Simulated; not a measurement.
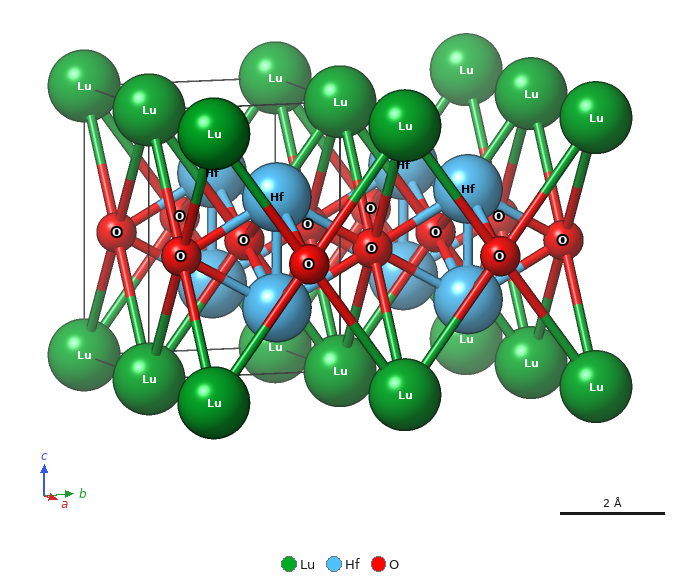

*The starting structure (ball-and-stick view of the cell of the calculation, repeated 2 × 2 × 1, seen slightly off an axis).*

# Geometry relaxation of LuHf$_{2}$O$_{2}$ (part 1 of 2)

The run: geometry relaxation of LuHf$_{2}$O$_{2}$ (5 atoms in the cell). Method and program: DFT PBE, scalar-relativistic, plane waves, PAW, no spin polarisation.

The structure was made by a generator, so it may or may not be a known phase.

Log:
```
Engine: dft, x86_64-unknown-linux-gnu
Pseudopotentials: kind: paw
Pseudopotential: Lu, paw, valence charge 25, recommended cutoff 420 eV (normal), Lu.paw
Pseudopotential: Hf, paw, valence charge 26, recommended cutoff 420 eV (normal), Hf.paw
Pseudopotential: O, paw, valence charge 6, recommended cutoff 420 eV (normal), O.paw
Functional definition: PBE
  parameter kappa = 0.804
  parameter beta = 0.06672455060314922
  exchange = pbe_x(kappa = kappa, mu = beta*pi^2/3)
  correlation = pbe_c(beta = beta)
Crystal: 5 atoms, lattice volume = 79.878 Å³
Basis set: ecut = 420 eV, 1561 PW (Γ), exchange–correlation on 54×54×72 points (8 copies of the dense FFT grid, shifted against one another)
Bands: 54, of which v1, the nominal top of the filled ones, is band 45 counted from 1 (44 counted from 0)
Symmetry: 16 space group operations
Space group: P4/mmm (ITA 123), of the structure as read, at distance tolerance 4.3e-5 Å
k-points: 18 of 64
Non-local potential: Lu, projectors of the file, l = 0: 3, l = 1: 2, l = 2: 2, l = 3: 3
Non-local potential: Hf, projectors of the file, l = 0: 3, l = 1: 2, l = 2: 2, l = 3: 3
Non-local potential: O, projectors of the file, l = 0: 2, l = 1: 2, l = 2: 1
PAW form: soft (Blöchl's): semilocal exchange-correlation on the pseudo side does not see the compensation charge
PAW one-centre angular grid: Lu, 590 points (default); XC on 64 Gauss nodes
PAW one-centre angular grid: Hf, 590 points (default); XC on 64 Gauss nodes
PAW one-centre angular grid: O, 110 points (default); XC on 64 Gauss nodes
Initial density: superposition of atomic densities (neutral atoms: chi_scale 0, normalization atom), corrected by the library's trained network
Initial wavefunctions: pseudopotential atomic-orbital guess
Functional: x = pbe(κ = 0.804, μ = 0.2195149727645171), c = pbe(β = 0.06672455060314922)
SCF iter   1: F=—  HF=-47308.035339 eV  |F-HF|=—  |Δ(HF+E_count)|=         —  Δρ=1.21e-2  dr2=9.54e-2  ethr=1.77e-3  ⟨swp⟩=5.6  Hψ=4147  notcnv=0
preconditioner: auto → LDOS  [metal: Δε(μ)=0.048 eV  Ē_g=16.071 eV  σ=0.100 eV  W_gap=0.27  n_scr=28 (ndim 8)  ℏωp=37.9 eV  f_vac=0.032  D(μ)=6.22/eV (n_scr^D=66)  β→1.0]
SCF iter   2: F=—  HF=-47308.014156 eV  |F-HF|=—  |Δ(HF+E_count)|=   2.12e-2  Δρ=6.43e-3  dr2=3.11e-2  ethr=1.07e-4  ⟨swp⟩=2.9  Hψ=2297  notcnv=0  defer=41
SCF iter   3: F=—  HF=-47308.012019 eV  |F-HF|=—  |Δ(HF+E_count)|=   2.14e-3  Δρ=2.58e-3  dr2=5.93e-3  ethr=3.50e-5  ⟨swp⟩=2.0  Hψ=1788  notcnv=0  defer=41
SCF iter   4: F=—  HF=-47308.011042 eV  |F-HF|=—  |Δ(HF+E_count)|=   9.76e-4  Δρ=1.41e-3  dr2=1.42e-3  ethr=6.67e-6  ⟨swp⟩=2.6  Hψ=1972  notcnv=0  defer=41
SCF iter   5: F=—  HF=-47308.010358 eV  |F-HF|=—  |Δ(HF+E_count)|=   6.84e-4  Δρ=8.35e-4  dr2=8.90e-4  ethr=1.60e-6  ⟨swp⟩=2.9  Hψ=2386  notcnv=0  defer=38
SCF iter   6: F=—  HF=-47308.010237 eV  |F-HF|=—  |Δ(HF+E_count)|=   1.21e-4  Δρ=3.94e-4  dr2=1.91e-4  ethr=1.00e-6  ⟨swp⟩=2.0  Hψ=1603  notcnv=0  defer=38
SCF iter   7: F=—  HF=-47308.010211 eV  |F-HF|=—  |Δ(HF+E_count)|=   2.62e-5  Δρ=1.95e-4  dr2=6.80e-5  ethr=2.15e-7  ⟨swp⟩=2.0  Hψ=1628  notcnv=0  defer=38
SCF iter   8: F=—  HF=-47308.010075 eV  |F-HF|=—  |Δ(HF+E_count)|=   1.35e-4  Δρ=8.74e-5  dr2=9.77e-6  ethr=7.64e-8  ⟨swp⟩=2.7  Hψ=1623  notcnv=0  defer=38
SCF iter   9: F=—  HF=-47308.010075 eV  |F-HF|=—  |Δ(HF+E_count)|=   2.34e-7  Δρ=2.58e-5  dr2=5.36e-7  ethr=1.10e-8  ⟨swp⟩=2.1  Hψ=1403  notcnv=0  defer=38
SCF iter  10: F=-47308.010075 eV  HF=-47308.010075 eV  |F-HF|=4.54e-9  |Δ(HF+E_count)|=   1.71e-8  Δρ=5.55e-6  dr2=2.38e-8  ethr=1.12e-10  ⟨swp⟩=12.4  Hψ=6592  notcnv=0
SCF 1 converged in 10 iterations: F = -47308.010075 eV  dr2 = 2.38e-8
  greatest PAW one-centre occupation: 0.998 electrons in one spin orbital (limit 2), on the Hf atom at site 2 (counted from 0), in its partial waves of l = 3
relax step   1: F+E_penalty+E_count = -47308.01007522 eV  Δ(F+E_penalty+E_count) = +0.000e0 eV  max|allowed force component| = 1.107e1 eV/Å  Δτ_max = 0.0000 Å  P = +18.129 GPa  Ω = 79.878 Å³  (10 SCF iters, dr2 threshold 1.00e-7 eV, accepted)
Crystal: 5 atoms, lattice volume = 80.132 Å³
Basis set: ecut = 420 eV, 1555 PW (Γ), exchange–correlation on 54×54×72 points (8 copies of the dense FFT grid, shifted against one another)
Initial density: handed on by an earlier stage of this run
Initial wavefunctions: those handed on with the density
iter 1 solved again at ethr=2.20e-3 eV; its pass at ethr=3.10e-3 eV (dr2=1.96e0 eV) is discarded
SCF iter   1: F=—  HF=-47310.810138 eV  |F-HF|=—  |Δ(HF+E_count)|=         —  Δρ=3.34e-2  dr2=1.95e0  ethr=2.20e-3  ⟨swp⟩=1.9  Hψ=6866  notcnv=0
preconditioner: auto → LDOS  [metal: Δε(μ)=0.032 eV  Ē_g=15.669 eV  σ=0.100 eV  W_gap=0.18  n_scr=28 (ndim 8)  ℏωp=37.8 eV  f_vac=0.031  D(μ)=3.54/eV (n_scr^D=36)  β→1.0]
SCF iter   2: F=—  HF=-47310.456501 eV  |F-HF|=—  |Δ(HF+E_count)|=   3.54e-1  Δρ=2.19e-2  dr2=5.45e-1  ethr=2.19e-3  ⟨swp⟩=4.8  Hψ=2598  notcnv=0  defer=8
SCF iter   3: F=—  HF=-47310.338915 eV  |F-HF|=—  |Δ(HF+E_count)|=   1.18e-1  Δρ=8.15e-3  dr2=7.52e-2  ethr=6.12e-4  ⟨swp⟩=4.0  Hψ=2723  notcnv=0  defer=39
SCF iter   4: F=—  HF=-47310.324070 eV  |F-HF|=—  |Δ(HF+E_count)|=   1.48e-2  Δρ=4.14e-3  dr2=2.36e-2  ethr=8.45e-5  ⟨swp⟩=3.0  Hψ=2461  notcnv=0  defer=39
SCF iter   5: F=—  HF=-47310.317118 eV  |F-HF|=—  |Δ(HF+E_count)|=   6.95e-3  Δρ=1.97e-3  dr2=4.13e-3  ethr=2.65e-5  ⟨swp⟩=3.0  Hψ=2491  notcnv=0  defer=39
SCF iter   6: F=—  HF=-47310.316615 eV  |F-HF|=—  |Δ(HF+E_count)|=   5.03e-4  Δρ=9.18e-4  dr2=1.23e-3  ethr=4.64e-6  ⟨swp⟩=2.7  Hψ=1877  notcnv=0  defer=39
SCF iter   7: F=—  HF=-47310.316456 eV  |F-HF|=—  |Δ(HF+E_count)|=   1.58e-4  Δρ=5.00e-4  dr2=2.16e-4  ethr=1.38e-6  ⟨swp⟩=2.2  Hψ=1651  notcnv=0  defer=39
SCF iter   8: F=—  HF=-47310.316458 eV  |F-HF|=—  |Δ(HF+E_count)|=   1.34e-6  Δρ=1.67e-4  dr2=2.27e-5  ethr=2.43e-7  ⟨swp⟩=2.9  Hψ=2257  notcnv=0  defer=39
SCF iter   9: F=—  HF=-47310.316455 eV  |F-HF|=—  |Δ(HF+E_count)|=   2.92e-6  Δρ=4.20e-5  dr2=9.46e-7  ethr=2.55e-8  ⟨swp⟩=2.9  Hψ=2003  notcnv=0  defer=39
SCF iter  10: F=-47310.316455 eV  HF=-47310.316455 eV  |F-HF|=2.05e-7  |Δ(HF+E_count)|=   8.56e-8  Δρ=2.04e-5  dr2=2.64e-7  ethr=5.62e-10  ⟨swp⟩=16.4  Hψ=7280  notcnv=0
SCF 2 converged in 10 iterations: F = -47310.316455 eV  dr2 = 2.64e-7
relax step   2: F+E_penalty+E_count = -47310.31645468 eV  Δ(F+E_penalty+E_count) = -2.306e0 eV  max|allowed force component| = 1.345e0 eV/Å  Δτ_max = 0.1704 Å  P = +6.213 GPa  Ω = 80.132 Å³  energy of the carried Pulay correction = -7.017e-4 eV  (10 SCF iters, dr2 threshold 5.00e-7 eV, accepted)
[... from here on the SCF iterations and repeated set-up lines of each step are left out, up to the last step ...]
SCF 3 converged in 10 iterations: F = -47310.578435 eV  dr2 = 2.34e-7
relax step   3: F+E_penalty+E_count = -47310.57843547 eV  Δ(F+E_penalty+E_count) = -2.620e-1 eV  max|allowed force component| = 2.358e-1 eV/Å  Δτ_max = 0.0502 Å  P = -0.659 GPa  Ω = 84.191 Å³  energy of the carried Pulay correction = -1.161e-2 eV  (10 SCF iters, dr2 threshold 5.00e-7 eV, accepted)
SCF 4 converged in 9 iterations: F = -47310.696578 eV  dr2 = 1.22e-7
relax step   4: F+E_penalty+E_count = -47310.69657811 eV  Δ(F+E_penalty+E_count) = -1.181e-1 eV  max|allowed force component| = 2.969e-1 eV/Å  Δτ_max = 0.0290 Å  P = -0.763 GPa  Ω = 84.003 Å³  energy of the carried Pulay correction = -1.112e-2 eV  (9 SCF iters, dr2 threshold 5.00e-7 eV, accepted)
SCF 5 converged in 9 iterations: F = -47310.824573 eV  dr2 = 4.78e-7
relax step   5: F+E_penalty+E_count = -47310.82457328 eV  Δ(F+E_penalty+E_count) = -1.280e-1 eV  max|allowed force component| = 5.073e-1 eV/Å  Δτ_max = 0.0383 Å  P = -0.254 GPa  Ω = 83.293 Å³  energy of the carried Pulay correction = -9.243e-3 eV  (9 SCF iters, dr2 threshold 5.00e-7 eV, accepted)
SCF 6 converged in 9 iterations: F = -47310.993816 eV  dr2 = 1.95e-7
relax step   6: F+E_penalty+E_count = -47310.99381631 eV  Δ(F+E_penalty+E_count) = -1.692e-1 eV  max|allowed force component| = 1.918e-1 eV/Å  Δτ_max = 0.0508 Å  P = +2.234 GPa  Ω = 82.200 Å³  energy of the carried Pulay correction = -6.328e-3 eV  (9 SCF iters, dr2 threshold 5.00e-7 eV, accepted)
SCF 7 converged in 9 iterations: F = -47311.127005 eV  dr2 = 1.04e-7
relax step   7: F+E_penalty+E_count = -47311.12700498 eV  Δ(F+E_penalty+E_count) = -1.332e-1 eV  max|allowed force component| = 4.404e-2 eV/Å  Δτ_max = 0.0450 Å  P = +1.930 GPa  Ω = 82.916 Å³  energy of the carried Pulay correction = -8.241e-3 eV  (9 SCF iters, dr2 threshold 5.00e-7 eV, accepted)
SCF 8 converged in 8 iterations: F = -47311.171179 eV  dr2 = 4.45e-7
relax step   8: F+E_penalty+E_count = -47311.17117887 eV  Δ(F+E_penalty+E_count) = -4.417e-2 eV  max|allowed force component| = 6.662e-2 eV/Å  Δτ_max = 0.0421 Å  P = +0.299 GPa  Ω = 84.003 Å³  energy of the carried Pulay correction = -1.112e-2 eV  (8 SCF iters, dr2 threshold 5.00e-7 eV, accepted)
SCF 9 converged in 7 iterations: F = -47311.172377 eV  dr2 = 3.31e-7
relax step   9: F+E_penalty+E_count = -47311.17237737 eV  Δ(F+E_penalty+E_count) = -1.198e-3 eV  max|allowed force component| = 5.546e-2 eV/Å  Δτ_max = 0.0082 Å  P = -0.316 GPa  Ω = 84.276 Å³  energy of the carried Pulay correction = -1.183e-2 eV  (7 SCF iters, dr2 threshold 5.00e-7 eV, accepted)
SCF 10 converged in 6 iterations: F = -47311.172995 eV  dr2 = 7.93e-8
relax step  10: F+E_penalty+E_count = -47311.17299507 eV  Δ(F+E_penalty+E_count) = -6.177e-4 eV  max|allowed force component| = 3.625e-3 eV/Å  Δτ_max = 0.0020 Å  P = +0.014 GPa  Ω = 84.143 Å³  energy of the carried Pulay correction = -1.149e-2 eV  (6 SCF iters, dr2 threshold 1.92e-7 eV, accepted)
SCF 11 converged in 10 iterations: F = -47311.757126 eV  dr2 = 8.40e-10
relax step  11: F+E_penalty+E_count = -47311.75712641 eV  Δ(F+E_penalty+E_count) = -5.841e-1 eV  max|allowed force component| = 4.685e-2 eV/Å  Δτ_max = 0.0000 Å  P = +6.150 GPa  Ω = 84.143 Å³  stress off target by 1.64e1 GPa  SCF on the basis re-selected at this cell (its energy is not comparable with the rows above)  (10 SCF iters)
SCF 12 converged in 11 iterations: F = -47312.078924 eV  dr2 = 1.80e-7
relax step  12: F+E_penalty+E_count = -47312.07892447 eV  Δ(F+E_penalty+E_count) = -3.218e-1 eV  max|allowed force component| = 4.293e-2 eV/Å  Δτ_max = 0.0398 Å  P = +5.531 GPa  Ω = 86.346 Å³  energy of the carried Pulay correction = -5.049e-3 eV  (11 SCF iters, dr2 threshold 5.00e-7 eV, accepted)
SCF 13 converged in 10 iterations: F = -47312.330283 eV  dr2 = 4.29e-7
relax step  13: F+E_penalty+E_count = -47312.33028269 eV  Δ(F+E_penalty+E_count) = -2.514e-1 eV  max|allowed force component| = 9.508e-2 eV/Å  Δτ_max = 0.0290 Å  P = +3.766 GPa  Ω = 88.410 Å³  energy of the carried Pulay correction = -1.070e-2 eV  (10 SCF iters, dr2 threshold 5.00e-7 eV, accepted)
SCF 14 converged in 11 iterations: F = -47312.467743 eV  dr2 = 8.85e-8
relax step  14: F+E_penalty+E_count = -47312.46774292 eV  Δ(F+E_penalty+E_count) = -1.375e-1 eV  max|allowed force component| = 8.595e-3 eV/Å  Δτ_max = 0.0225 Å  P = +1.581 GPa  Ω = 90.372 Å³  energy of the carried Pulay correction = -1.701e-2 eV  (11 SCF iters, dr2 threshold 5.00e-7 eV, accepted)
SCF 15 converged in 11 iterations: F = -47312.473871 eV  dr2 = 1.64e-7
relax step  15: F+E_penalty+E_count = -47312.47387132 eV  Δ(F+E_penalty+E_count) = -6.128e-3 eV  max|allowed force component| = 1.982e-2 eV/Å  Δτ_max = 0.0235 Å  P = -0.916 GPa  Ω = 92.873 Å³  energy of the carried Pulay correction = -2.674e-2 eV  (11 SCF iters, dr2 threshold 5.00e-7 eV, accepted)
SCF 16 converged in 9 iterations: F = -47312.485085 eV  dr2 = 2.05e-7
relax step  16: F+E_penalty+E_count = -47312.48508528 eV  Δ(F+E_penalty+E_count) = -1.121e-2 eV  max|allowed force component| = 1.352e-2 eV/Å  Δτ_max = 0.0091 Å  P = -0.070 GPa  Ω = 91.932 Å³  energy of the carried Pulay correction = -2.286e-2 eV  (9 SCF iters, dr2 threshold 5.00e-7 eV, accepted)
SCF 17 converged in 8 iterations: F = -47312.546795 eV  dr2 = 3.12e-9
relax step  17: F+E_penalty+E_count = -47312.54679507 eV  Δ(F+E_penalty+E_count) = -6.171e-2 eV  max|allowed force component| = 1.383e-2 eV/Å  Δτ_max = 0.0000 Å  P = +0.433 GPa  Ω = 91.932 Å³  stress off target by 1.46e0 GPa  SCF on the basis re-selected at this cell (its energy is not comparable with the rows above)  (8 SCF iters)
SCF 18 converged in 9 iterations: F = -47312.549367 eV  dr2 = 6.21e-8
relax step  18: F+E_penalty+E_count = -47312.54936682 eV  Δ(F+E_penalty+E_count) = -2.572e-3 eV  max|allowed force component| = 1.050e-2 eV/Å  Δτ_max = 0.0055 Å  P = +0.124 GPa  Ω = 92.379 Å³  energy of the carried Pulay correction = -8.590e-4 eV  (9 SCF iters, dr2 threshold 5.00e-7 eV, accepted)
iter 1 solved again at ethr=2.93e-7 eV; its pass at ethr=3.10e-3 eV (dr2=2.61e-4 eV) is discarded
SCF iter   1: F=—  HF=-47312.550220 eV  |F-HF|=—  |Δ(HF+E_count)|=         —  Δρ=6.11e-5  dr2=2.98e-7  ethr=2.93e-7  ⟨swp⟩=4.3  Hψ=7185  notcnv=0
preconditioner: auto → Kerker (q_TF=auto, 2.711 Å⁻¹)  [metal: Δε(μ)=0.032 eV  Ē_g=16.134 eV  σ=0.100 eV  W_gap=0.18  n_scr=30 (ndim 8)  ℏωp=35.2 eV  f_vac=0.005  D(μ)=2.77/eV (n_scr^D=16)]
SCF iter   2: F=—  HF=-47312.550178 eV  |F-HF|=—  |Δ(HF+E_count)|=   4.24e-5  Δρ=3.19e-5  dr2=1.07e-7  ethr=3.35e-10  ⟨swp⟩=4.1  Hψ=2602  notcnv=0
SCF iter   3: F=—  HF=-47312.550180 eV  |F-HF|=—  |Δ(HF+E_count)|=   2.45e-6  Δρ=1.48e-5  dr2=3.64e-8  ethr=1.21e-10  ⟨swp⟩=2.0  Hψ=1638  notcnv=0
SCF iter   4: F=—  HF=-47312.550181 eV  |F-HF|=—  |Δ(HF+E_count)|=   5.93e-7  Δρ=2.18e-6  dr2=7.41e-9  ethr=4.10e-11  ⟨swp⟩=2.0  Hψ=1688  notcnv=0
SCF iter   5: F=-47312.550181 eV  HF=-47312.550181 eV  |F-HF|=5.82e-10  |Δ(HF+E_count)|=   5.63e-9  Δρ=1.28e-6  dr2=2.36e-9  ethr=3.60e-12  ⟨swp⟩=8.7  Hψ=5373  notcnv=0
SCF 19 converged in 5 iterations: F = -47312.550181 eV  dr2 = 2.36e-9
relax step  19: F+E_penalty+E_count = -47312.55018066 eV  Δ(F+E_penalty+E_count) = -8.138e-4 eV  max|allowed force component| = 1.017e-2 eV/Å  Δτ_max = 0.0000 Å  P = +0.128 GPa  Ω = 92.379 Å³  stress off target by 2.97e-1 GPa  SCF on the basis re-selected at this cell (its energy is not comparable with the rows above)  (5 SCF iters)
```

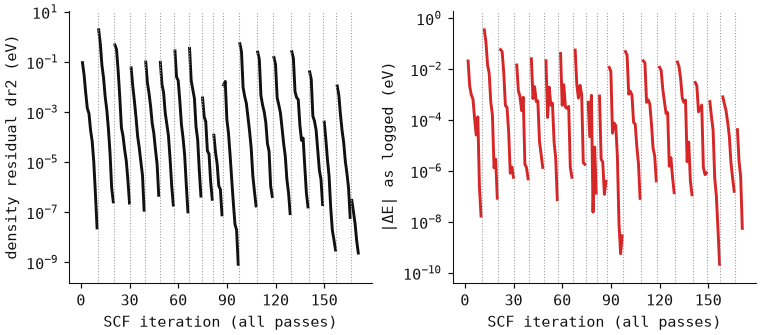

*Convergence of the self-consistent field: density residual dr2 and size of the energy change against the SCF iteration. The dotted lines part the SCF passes of the relaxation: geometry steps, rejected trials and re-solves on a re-selected basis.*

The 19 passes take 5 to 11 iterations each, 171 in all.

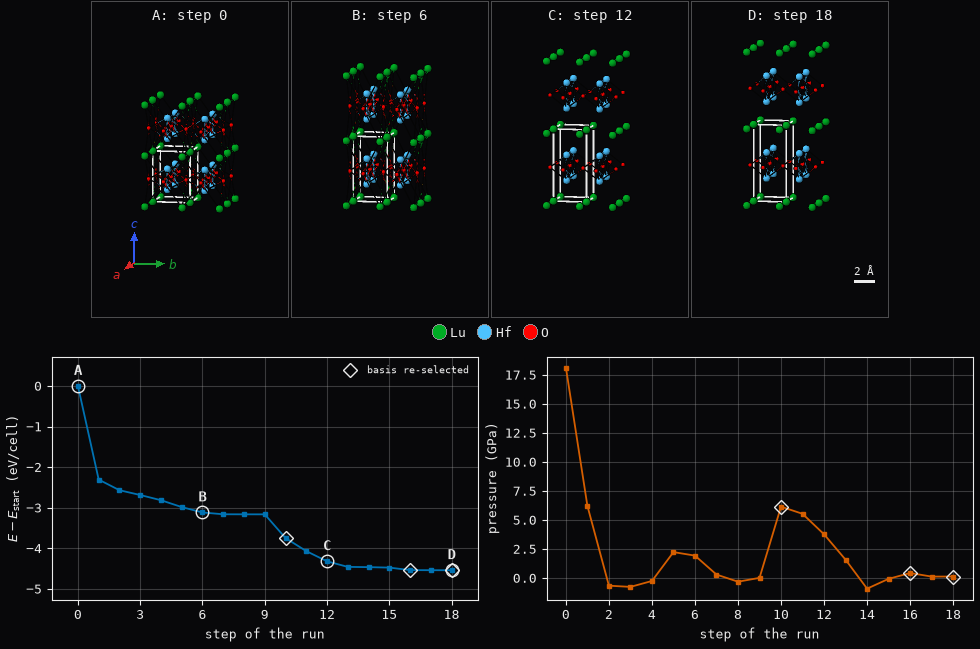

*Frames of the relaxation (ball-and-stick view of the cell of the calculation, repeated 2 × 2 × 2, seen slightly off an axis) above the curves, on which the letters mark them (the first geometry is step 0 here and step 1 in the log).*

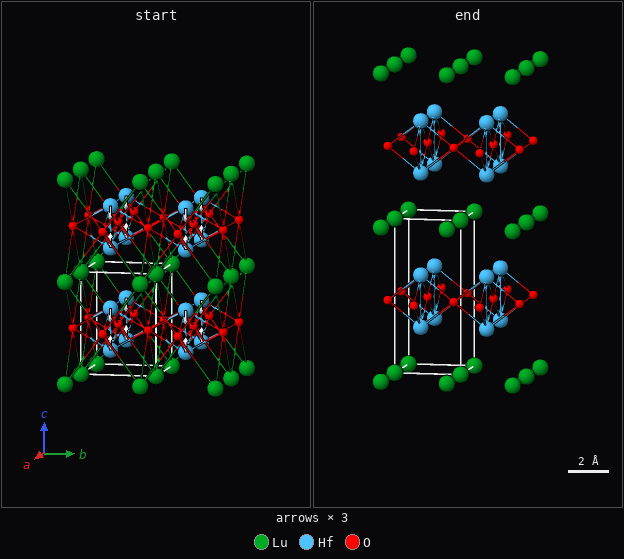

*Before (left) and after (right) the relaxation, at one scale (ball-and-stick view of the cell of the calculation, repeated 2 × 2 × 2, seen slightly off an axis). The white arrows give the displacements (without the part carried along by the change of the cell), magnified 3 times.*

Over 15 geometry steps the energy falls by 4.539 eV per cell of the calculation. The largest force component goes from 11 to 0.01 eV/Å. The pressure goes from 18.13 to 0.13 GPa. 2 further SCFs at an unchanged geometry re-selected the plane-wave basis for the new cell. The largest moves relative to the cell, 0.29 Å, are those of Hf2 and Hf3. Lu and O stay in place. Cell: a = b 3.903 → 3.419 Å (−12.4 %), c 5.244 → 7.904 Å (+50.7 %). Volume +15.7 %. Among the contacts that change: Lu1–O4 3.269 → 4.306 Å, Hf2–Hf3 2.153 → 2.673 Å, Hf2–O4 2.229 → 2.170 Å. Among the angles that change: Hf2–O4–Hf3 57.8° → 76.0°, O4–Hf2–O4 122.2° → 104.0°, Hf2–O4–Hf2 122.2° → 104.0°. The space group stays P4/mmm (No. 123). The energy change given includes the shifts at the re-selections in mid-walk, which come without any move. A last SCF at the same geometry on a re-selected plane-wave basis shifts the energy by −0.8 meV per cell of the calculation. (Atoms are counted from 1 in the order of the input.)

Time and hardware: the PBE cell relaxation behind this (5 atoms in its input) needed 2.7 min of wall time on one thread of Intel Xeon Platinum 8259CL (Skylake/Cascade Lake), with a peak memory of 0.5 GiB. The command was `dft run input.yaml --threads 1 --pin off --max-ram 2560MiB --backend cpu --events-out ev --progress --plain --runs-dir out`. The host was shared with other jobs. The program was a development build.
